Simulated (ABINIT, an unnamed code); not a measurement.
# Calcium (Fm-3m): electron-phonon coupling, part 6 of 6

How strong is the electron-phonon coupling in Calcium (Fm-3m)?

ABINIT 10.8.3; DFT PBE, scalar-relativistic, plane waves, PseudoDojo norm-conserving pseudopotentials.

So far, electron-phonon coupling constant: step 10 (electron-phonon sums) 0.159; step 11 (integration Gaussian, broadening 0.005 Ha) 0.111; step 12 (integration Gaussian, broadening 0.01 Ha) 0.102. Also logarithmic mean frequency weighted by the coupling (K): step 10 173; step 11 150; step 12 143.

**14. A second program**

A second program on the same cell, potentials, cutoff and meshes tests the implementation of the phonon response, not its convergence. Its couplings are summed in its own way.

This step: DFT PBE, scalar-relativistic, plane waves, PseudoDojo norm-conserving pseudopotentials (unnamed code).

Contents of input.yaml:

```yaml
crystal:
  lattice:
    - [0.0, 2.7638645803, 2.7638645803]
    - [2.7638645803, 0.0, 2.7638645803]
    - [2.7638645803, 2.7638645803, 0.0]
  atoms:
    - { symbol: Ca, position: [0.0, 0.0, 0.0] }
kpoints:
  mp_grid: { grid: [8, 8, 8] }
hamiltonian:
  xc: pbe
  pseudopotentials: { kind: nc, accuracy: standard }
scf:
  occupations: { method: gaussian, width: 0.27211 }
output:
  eigenvalues: true
basis:
  ecutwfc: 761.919
phonons:
  method: dfpt
  qmesh: [4, 4, 4]
  temperatures: { t_max: 1000, t_step: 50 }
  qpath:
    path:
      - [[0.0, 0.0, 0.0], [0.5, 0.0, 0.5], [0.625, 0.25, 0.625]]
      - [[0.375, 0.375, 0.75], [0.0, 0.0, 0.0], [0.5, 0.5, 0.5], [0.5, 0.25, 0.75], [0.5, 0.0, 0.5]]
    npoints: 10
  electrical_resistivity: { temperatures: [77, 300], mesh: [16, 16, 16] }
```

Run with:

```
$ dft run input.yaml --threads 4 --pin off --max-ram 8192MiB --backend cpu --events-out ev --progress --plain --runs-dir out
```

Numbers of over 12 decimals in the logs are rounded to 6 here.

What it wrote:

```text
Warning: basis.ecutwfc = 761.919 eV is below the records' recommended 925.187132 eV, and the density's cutoff is lower with it unless basis.ecutrho_ratio is high enough to keep the records' density cutoff: compare with a run at a higher cutoff
Engine: dft, x86_64-unknown-linux-gnu
Pseudopotentials: kind: nc
Pseudopotential: Ca, nc, valence charge 10, recommended cutoff 925.187132 eV (normal), Ca.nc.paw (PseudoDojo's, or run here from an input of PseudoDojo's; its table is named by hamiltonian.pseudopotentials.accuracy)
Functional definition: PBE
  parameter kappa = 0.804
  parameter beta = 0.066725
  exchange = pbe_x(kappa = kappa, mu = beta*pi^2/3)
  correlation = pbe_c(beta = beta)
Crystal: 1 atoms, lattice volume = 42.226 Å³
Basis set: ecut = 761.919 eV, 1989 PW (Γ), exchange–correlation on 72×72×72 points (8 copies of the dense FFT grid, shifted against one another)
Bands: 9, of which v1, the nominal top of the filled ones, is band 5 counted from 1 (4 counted from 0)
Symmetry: 48 space group operations
k-points: 29 of 512
Non-local potential: Ca, projectors of the file, l = 0: 2, l = 1: 2, l = 2: 2
Initial density: superposition of atomic densities (chi_scale 0.1, normalization cell)
Initial wavefunctions: pseudopotential atomic-orbital guess
Functional: x = pbe(κ = 0.804, μ = 0.219515), c = pbe(β = 0.066725)
SCF iter   1: F=—  HF=-1053.423736 eV  |F-HF|=—  |Δ(HF+E_count)|=         —  Δρ=7.42e-3  dr2=1.93e-2  ethr=3.10e-3  ⟨swp⟩=6.3  Hψ=2340  notcnv=0
preconditioner: auto → none  [metal: Δε(μ)=0.094 eV  Ē_g=3.475 eV  σ=0.272 eV  W_gap=0.19  n_scr=8 (ndim 8)  ℏωp=8.1 eV  f_vac=0.000  D(μ)=1.18/eV (n_scr^D=8)  sad-step TF]
SCF iter   2: F=—  HF=-1053.426739 eV  |F-HF|=—  |Δ(HF+E_count)|=   3.00e-3  Δρ=4.66e-3  dr2=8.38e-3  ethr=1.93e-4  ⟨swp⟩=1.0  Hψ=493  notcnv=0
SCF iter   3: F=—  HF=-1053.429448 eV  |F-HF|=—  |Δ(HF+E_count)|=   2.71e-3  Δρ=7.10e-4  dr2=1.47e-4  ethr=8.38e-5  ⟨swp⟩=1.9  Hψ=290  notcnv=0
SCF iter   4: F=—  HF=-1053.429413 eV  |F-HF|=—  |Δ(HF+E_count)|=   3.50e-5  Δρ=1.89e-4  dr2=4.02e-6  ethr=1.47e-6  ⟨swp⟩=2.1  Hψ=398  notcnv=0
SCF iter   5: F=—  HF=-1053.429413 eV  |F-HF|=—  |Δ(HF+E_count)|=   3.09e-7  Δρ=1.54e-5  dr2=6.25e-8  ethr=4.02e-8  ⟨swp⟩=2.0  Hψ=304  notcnv=0
SCF iter   6: F=—  HF=-1053.429413 eV  |F-HF|=—  |Δ(HF+E_count)|=   2.03e-7  Δρ=6.16e-6  dr2=7.93e-9  ethr=6.25e-10  ⟨swp⟩=1.1  Hψ=267  notcnv=0
SCF iter   7: F=—  HF=-1053.429413 eV  |F-HF|=—  |Δ(HF+E_count)|=  3.90e-10  Δρ=2.87e-7  dr2=1.21e-11  ethr=7.93e-11  ⟨swp⟩=2.0  Hψ=398  notcnv=0
SCF iter   8: F=-1053.429413 eV  HF=-1053.429413 eV  |F-HF|=9.09e-13  |Δ(HF+E_count)|=  2.73e-12  Δρ=3.33e-8  dr2=1.06e-13  ethr=1.00e-12  ⟨swp⟩=6.0  Hψ=1120  notcnv=0
SCF 1 converged in 8 iterations: F = -1053.429413 eV  dr2 = 1.06e-13
NSCF: frozen V_eff on 29 k-points
NSCF: frozen V_eff on 59 k-points
DFPT response loops at q = (0, 0, 0) (fractional): preconditioner auto → Kerker (q_TF=auto, 2.146 Å⁻¹) (partly filled bands, converged f_vac=0.000); β = 1.00, the filter's whole step (`scf.mixing.beta` (0.50) is not read by the response loops under this deck's `scf.mixing.preconditioner`; to damp them name `kerker` or `kerker_dos`, under which they read `scf.mixing.beta`, and type it under 1.00, their step now; both keys bind the ground state too); Broyden in place of MSR1
NSCF: frozen V_eff on 576 k-points
DFPT response loops at q = (0, 0, 0.25) (fractional): mixed as the last ones told, above
NSCF: frozen V_eff on 300 k-points
DFPT response loops at q = (0, 0, -0.5) (fractional): mixed as the last ones told, above
NSCF: frozen V_eff on 328 k-points
DFPT response loops at q = (0, 0.25, 0.25) (fractional): mixed as the last ones told, above
NSCF: frozen V_eff on 1024 k-points
DFPT response loops at q = (0, 0.25, -0.5) (fractional): mixed as the last ones told, above
NSCF: frozen V_eff on 576 k-points
DFPT response loops at q = (0, 0.25, -0.25) (fractional): mixed as the last ones told, above
NSCF: frozen V_eff on 190 k-points
DFPT response loops at q = (0, -0.5, -0.5) (fractional): mixed as the last ones told, above
NSCF: frozen V_eff on 328 k-points
DFPT response loops at q = (0.25, -0.5, -0.25) (fractional): mixed as the last ones told, above
SCF iter   1: F=—  HF=-1053.423736 eV  |F-HF|=—  |Δ(HF+E_count)|=         —  Δρ=7.42e-3  dr2=1.93e-2  ethr=3.10e-3  ⟨swp⟩=6.3  Hψ=2340  notcnv=0
SCF iter   2: F=—  HF=-1053.426739 eV  |F-HF|=—  |Δ(HF+E_count)|=   3.00e-3  Δρ=4.66e-3  dr2=8.38e-3  ethr=1.93e-4  ⟨swp⟩=1.0  Hψ=493  notcnv=0
SCF iter   3: F=—  HF=-1053.429448 eV  |F-HF|=—  |Δ(HF+E_count)|=   2.71e-3  Δρ=7.10e-4  dr2=1.47e-4  ethr=8.38e-5  ⟨swp⟩=1.9  Hψ=290  notcnv=0
SCF iter   4: F=—  HF=-1053.429413 eV  |F-HF|=—  |Δ(HF+E_count)|=   3.50e-5  Δρ=1.89e-4  dr2=4.02e-6  ethr=1.47e-6  ⟨swp⟩=2.1  Hψ=398  notcnv=0
SCF iter   5: F=—  HF=-1053.429413 eV  |F-HF|=—  |Δ(HF+E_count)|=   3.09e-7  Δρ=1.54e-5  dr2=6.25e-8  ethr=4.02e-8  ⟨swp⟩=2.0  Hψ=304  notcnv=0
SCF iter   6: F=—  HF=-1053.429413 eV  |F-HF|=—  |Δ(HF+E_count)|=   2.03e-7  Δρ=6.16e-6  dr2=7.93e-9  ethr=6.25e-10  ⟨swp⟩=1.1  Hψ=267  notcnv=0
SCF iter   7: F=—  HF=-1053.429413 eV  |F-HF|=—  |Δ(HF+E_count)|=  3.90e-10  Δρ=2.87e-7  dr2=1.21e-11  ethr=7.93e-11  ⟨swp⟩=2.0  Hψ=398  notcnv=0
SCF iter   8: F=-1053.429413 eV  HF=-1053.429413 eV  |F-HF|=1.14e-12  |Δ(HF+E_count)|=  2.96e-12  Δρ=3.07e-8  dr2=9.08e-14  ethr=1.00e-12  ⟨swp⟩=2.6  Hψ=566  notcnv=0
SCF 2 converged in 8 iterations: F = -1053.429413 eV  dr2 = 9.08e-14
NSCF: frozen V_eff on 29 k-points
NSCF: frozen V_eff on 29 k-points
[...]
SCF converged after 8 iterations
Free energy (F): -1053.429413 eV
Harris-Foulkes:  -1053.429413 eV  (|F-HF|=9.09e-13)
Internal energy: -1053.386034 eV  (E = F + TS)
E sigma→0 (E₀):  -1053.407723 eV
Entropy (-TS):   -0.043379 eV (-43.379 meV/atom)
Fermi energy:    4.992114 eV
--- Per-component energies (eV) ---
  E_band       = -174.666164
  E_kinetic    = 358.693396
  E_local      = -976.914129  (includes V_loc(G=0)·N_el)
  E_nonlocal   = 90.045318
  E_hartree    = 270.355778
  E_xc         = -198.391802
  E_vxc        = -187.202304  (∫ρ·V_xc dr)
  E_ewald      = -597.174595
  E_smearing   = -0.043379  (= −TS)
  E_closure    = 0.000000  (closes the sum)
  Σ components = -1053.429413   (vs F -1053.429413, Δ=0.00e0)
--- Band table (eV; the first three rows and the last of 29) ---
  k-point 0: bands = ["-37.0302", "-17.9428", "-17.9428", "-17.9428", "0.9876", "7.3428", "7.3428", "7.3428", "8.4092"]
  k-point 1: bands = ["-37.0287", "-17.9632", "-17.9457", "-17.9457", "1.2522", "7.0677", "7.4326", "7.4326", "8.3372"]
  k-point 2: bands = ["-37.0239", "-18.0120", "-17.9524", "-17.9524", "2.0049", "6.4250", "7.4764", "7.4764", "8.4194"]
  k-point 28: bands = ["-37.0121", "-18.0326", "-18.0326", "-17.9942", "5.2085", "5.7027", "5.7027", "7.5684", "9.2760"]
--- Phonons (Γ-DFPT): 1 representative perturbation + reference (Σ response iterations 4) ---
  ASR residual: 6.102e-5 → 0.000e0 eV/Å²; symmetrization residual: 1.355e-20 eV/Å²
  ASR residual per site (eV/Å²): 6.10e-5
  Γ frequencies (cm⁻¹): 0.00 0.00 0.00
--- Phonons (arbitrary-q DFPT): 8 irreducible q on the 4×4×4 mesh ---
  q = [0.0000, 0.0000, 0.0000] (star 1, of the zone-centre solve; hermiticity 1.41e-27, symmetrization 6.66e-16): 0.00 0.00 0.00
  q = [0.0000, 0.0000, 0.2500] (star 8, 1 solved perturbation on 288 of 512 k-point pairs; hermiticity 5.58e-9, symmetrization 2.79e-9): 52.63 52.63 114.55
  q = [0.0000, 0.0000, -0.5000] (star 4, 1 solved perturbation on 150 of 512 k-point pairs; hermiticity 2.53e-11, symmetrization 1.28e-11): 76.12 76.12 152.40
  q = [0.0000, 0.2500, 0.2500] (star 6, 2 solved perturbations in 264 linear systems a pass and spin channel, the states on 164 of 512 k-point pairs; hermiticity 8.56e-11, symmetrization 2.74e-11): 89.87 89.87 110.31
  q = [0.0000, 0.2500, -0.5000] (star 24, 2 solved perturbations in 800 linear systems a pass and spin channel, the states on 512 of 512 k-point pairs; hermiticity 4.25e-9, symmetrization 4.18e-10): 104.75 115.49 151.37
  q = [0.0000, 0.2500, -0.2500] (star 12, 2 solved perturbations in 452 linear systems a pass and spin channel, the states on 288 of 512 k-point pairs; hermiticity 1.54e-9, symmetrization 7.66e-10): 73.86 121.38 135.36
  q = [0.0000, -0.5000, -0.5000] (star 3, 2 solved perturbations in 154 linear systems a pass and spin channel, the states on 95 of 512 k-point pairs; hermiticity 2.23e-10, symmetrization 1.09e-10): 127.55 127.55 164.46
  q = [0.2500, -0.5000, -0.2500] (star 6, 2 solved perturbations in 251 linear systems a pass and spin channel, the states on 164 of 512 k-point pairs; hermiticity 2.14e-11, symmetrization 1.07e-11): 107.48 146.81 146.81
  sum rule: each row above includes the acoustic sum rule's correction from the zone centre's row sums; it moved no ω² by more than (0.64 cm⁻¹)²
  mesh force constants: q→R imaginary residual 0.00e0; ASR residual 6.102e-5 → 0.000e0 eV/Å²; symmetrization residual 6.661e-16 eV/Å²
  interpolated dispersion: 62 rows × 3 modes
  density of states and harmonic sums: on the 20×20×20 q-mesh, interpolated from the force constants of a 4×4×4 supercell (no non-analytic term)
  largest difference from the sums on the solved wave vectors: F 1.29e-2 eV, S 1.69e-5 and C_V 4.01e-6 eV/K
  zero-point energy: 0.020676 eV/cell   skipped modes (ω ≤ 0): 3   left out of the sums: 1.25e-4 of the cell's modes: C_V's classical limit lies that fraction below 3 k_B per atom; for a crystal, a wire or a layer, F and S can be off by more, and a phonons.interpolated_qmesh denser along its periods is the remedy for the sampling
--- Electrical resistivity: potentials and phonons of a 4×4×4 supercell ---
  scattering by harmonic phonons alone, with no dipole-dipole term; scattering by other electrons, impurities, surfaces and spin disorder is left out, and so is spin–orbit coupling
  the resistivity is that of a variational response, whose dependence on the energy is improved iteratively
  at the Fermi level of each mesh (of a tensor a third of its trace):
           mesh   spin    states/(eV spin)  plasma energy (eV)         λ      λ_tr    ħω_log (meV)
       16×16×16                     0.6880              4.1154    0.1312    0.1273          11.628
          8×8×8                     0.5351              3.7390    0.1038    0.0949          12.091
          4×4×4                     0.2920              3.2395    0.0668    0.0586          11.750
  resistivity on the deck's mesh, µΩ·cm:
     T (K)       trace/3  mesh converged            xx            yy            zz    lowest order   relaxation time
     77.00      1.5784e0              no      1.5784e0      1.5784e0      1.5784e0        1.7607e0          1.6060e0
    300.00      8.4496e0              no      8.4496e0      8.4496e0      8.4496e0        8.9216e0          8.9215e0
  mean free path at 77 K (of a tensor a third of its trace): 102 nm by what each carries, 87.0 by the Fermi surface alone
  Hall coefficient in a weak field at 77 K (a third of the trace): -3.328e-10 m³/C (as a tensor it moves by 36.6 % between the two finest meshes); by each state's relaxation time: -3.669e-10 m³/C; by a constant relaxation time: -3.789e-10 m³/C
  mean free path at 300 K (of a tensor a third of its trace): 18.6 nm by what each carries, 16.3 by the Fermi surface alone
  Hall coefficient in a weak field at 300 K (a third of the trace): -2.508e-10 m³/C (as a tensor it moves by 9.4 % between the two finest meshes); by each state's relaxation time: -2.703e-10 m³/C; by a constant relaxation time: -2.540e-10 m³/C
  the resistivity times a path that all electrons share, by the Fermi surface of the deck's mesh alone (a third of the trace): 1.374e-15 Ω·m²
  not converged in the mesh (λ; λ_tr; the resistivity at 77 K by 3.56 %; the resistivity at 300 K by 2.58 %): between neighbouring meshes, the two finest first, λ moves by 20.88 % and 35.67 %, λ_tr by 25.41 % and 38.23 % and the resistivity by up to 3.56 % and 25.56 %; an estimate, no bound, puts it up to 7.9e-7 % above the Boltzmann equation's exact value after up to 3 iterations (at most 30 are made, fewer where the estimate is under 1.0e-6 % of each spin channel's own resistivity)
  vibrations of 64 cells: unjudged by the run; compare a larger repeat
  the changes of the potential over all sites missed a rigid shift's by 0.00 % (the site terms' by 0.00 %)
  at the force constants' own smearing the fine mesh and the k-points of their solves give squared frequencies that differ by 1.6 % of the larger at the most, at (0, 0, -0.5)
```

The job ended after 2.1 min (4 threads of Intel Xeon 6975P-C (Granite Rapids), shared host; peak memory 4 GiB; 7.6 min of CPU time).

This step gave:

| Quantity | Value |
| --- | --- |
| sum-rule residual before enforcement | 6.10e-5 eV/Å² |
| mean frequency | 111.2 cm⁻¹ |
| Debye temperature (second moment) | 215 K |
| logarithmic mean frequency | 105.7 cm⁻¹ |
| electron-phonon coupling constant | 0.1312 |
| logarithmic mean frequency weighted by the coupling | 134.9 K |
| lowest mode on the q mesh (acoustic ones at the zone centre apart) | 52.63 cm⁻¹ |
| zero-point energy per atom | 20.68 meV |
| vibrational entropy at 300 K | 42.20 J/(mol atoms K) |

The alpha^2 F has structure finer than the step of the table below, so its rows give means over 1 meV, whole bins alone (the curve runs from 0.04 to 20.3 meV). Peaks (meV: height): 18.7: 0.362.

Table of alpha^2 F by phonon energy; means over each step:

```csv
phonon energy (meV),alpha^2 F
1,9.4e-5
2,0.00165
3,0.00462
4,0.00840
5,0.0124
6,0.0162
7,0.0197
8,0.0213
9,0.0230
10,0.0275
11,0.0322
12,0.0394
13,0.0475
14,0.0431
15,0.0470
16,0.0742
17,0.112
18,0.173
19,0.142
```

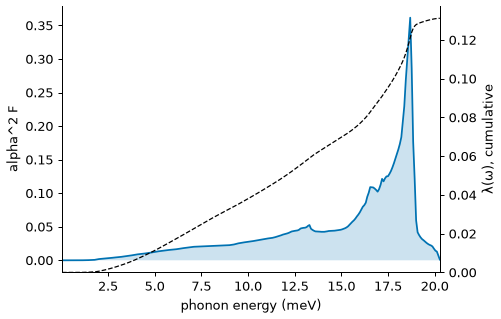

Alpha^2 F against phonon energy. The dashed line is the running λ.

**15. Side by side: ABINIT PseudoDojo and the unnamed code, PseudoDojo**

Numbers from this step:

- root-mean-square difference: 0.26 cm⁻¹
- largest difference: 0.47 cm⁻¹
- root-mean-square difference on the path: 0.1 cm⁻¹
- largest difference on the path: 0.2 cm⁻¹

The 12 of 21 modes that differ most. Frequencies side by side:

```csv
q (reciprocal lattice),mode,ABINIT PseudoDojo (cm⁻¹),"unnamed code, PseudoDojo (cm⁻¹)"
0.25 0 0,1,53.1,52.63
0.25 0 0,2,53.1,52.63
0.25 0 0,3,114.8,114.5
0.5 0 0,1,76.45,76.12
0.5 0 0,2,76.45,76.12
0.25 0.25 0,1,90.06,89.87
0.25 0.25 0,2,90.06,89.87
0.25 0.25 0,3,110.5,110.3
0.5 0.25 0,1,105,104.8
0.5 0.25 0,2,115.7,115.5
-0.25 0.25 0,1,74.21,73.86
-0.25 0.5 0.25,1,107.7,107.5
```

The two runs side by side. Further quantities:

```csv
quantity,ABINIT PseudoDojo,"unnamed code, PseudoDojo"
λ,0.1594,0.131
ω_log (K),172.9,134.9
```

The interpolated bands of the two lie on top of each other.

At the solved wavevectors the largest difference (acoustic modes at Γ apart) is 0.3 % of the highest mode; λ differs by 22 %.

**16. Results**

```yaml
space_group_after_relaxation: Fm-3m
volume_per_atom: 42.2 Å³
q_mesh: 4×4×4
lowest_mode_on_the_q_mesh_acoustic_ones_at_the_zone_centre_apart: 53.1 cm⁻¹
zero_point_energy_per_atom: 20.7 meV
heat_capacity_at_300_k: 24.3 J/(mol atoms K)
vibrational_entropy_at_300_k: 42.1 J/(mol atoms K)
electron_phonon_coupling_constant: 0.159
logarithmic_mean_frequency_weighted_by_the_coupling: 172.9 K
density_of_states_at_the_fermi_level: 1.38 states/eV/cell
imaginary_modes_on_the_q_mesh: none
largest_difference_from_dft_pseudodojo: 0.47 cm⁻¹
```

These meshes don't fix the electron-phonon coupling of Calcium (Fm-3m): λ on the q mesh runs from 0.10 to 0.16 with the way of summing, weak coupling throughout. Calcium (Fm-3m) is dynamically stable on the 4×4×4 mesh; its spectrum reaches 165 cm⁻¹. The base run prints -0.37 GPa, mostly the error of a finite basis; the relaxation, with a smoothed and higher cutoff, had brought the cell to rest. λ is 0.16 by tetrahedra on the dense mesh and 0.13 by the unnamed code's sums without a broadening; neither is converged in the meshes. ABINIT PseudoDojo and the unnamed code, PseudoDojo agree to 0.47 cm⁻¹ (0.3 % of the highest mode compared) on all solved modes but the acoustic ones at Γ. These are harmonic frequencies at zero temperature: anharmonic shifts and linewidths and thermal expansion are left out. In a metal the frequencies hang on the k mesh and the smearing, most of all near Kohn anomalies. The unnamed code warns that the cutoff lies 18 % under the one recommended for these files; agreement at one cutoff is not convergence.

[Host names and launcher messages were left out of these logs when they were recorded.]

[Logs are printed without paths, hosts, clocks, repeated set-up lines and the standing remarks that a program may print on its own settings, such as how far it seeks lower states.]

[Hosts, paths, dates, database ids (printed as entryN), source tags and the programs' standing remarks are cut or masked in the printed files.]
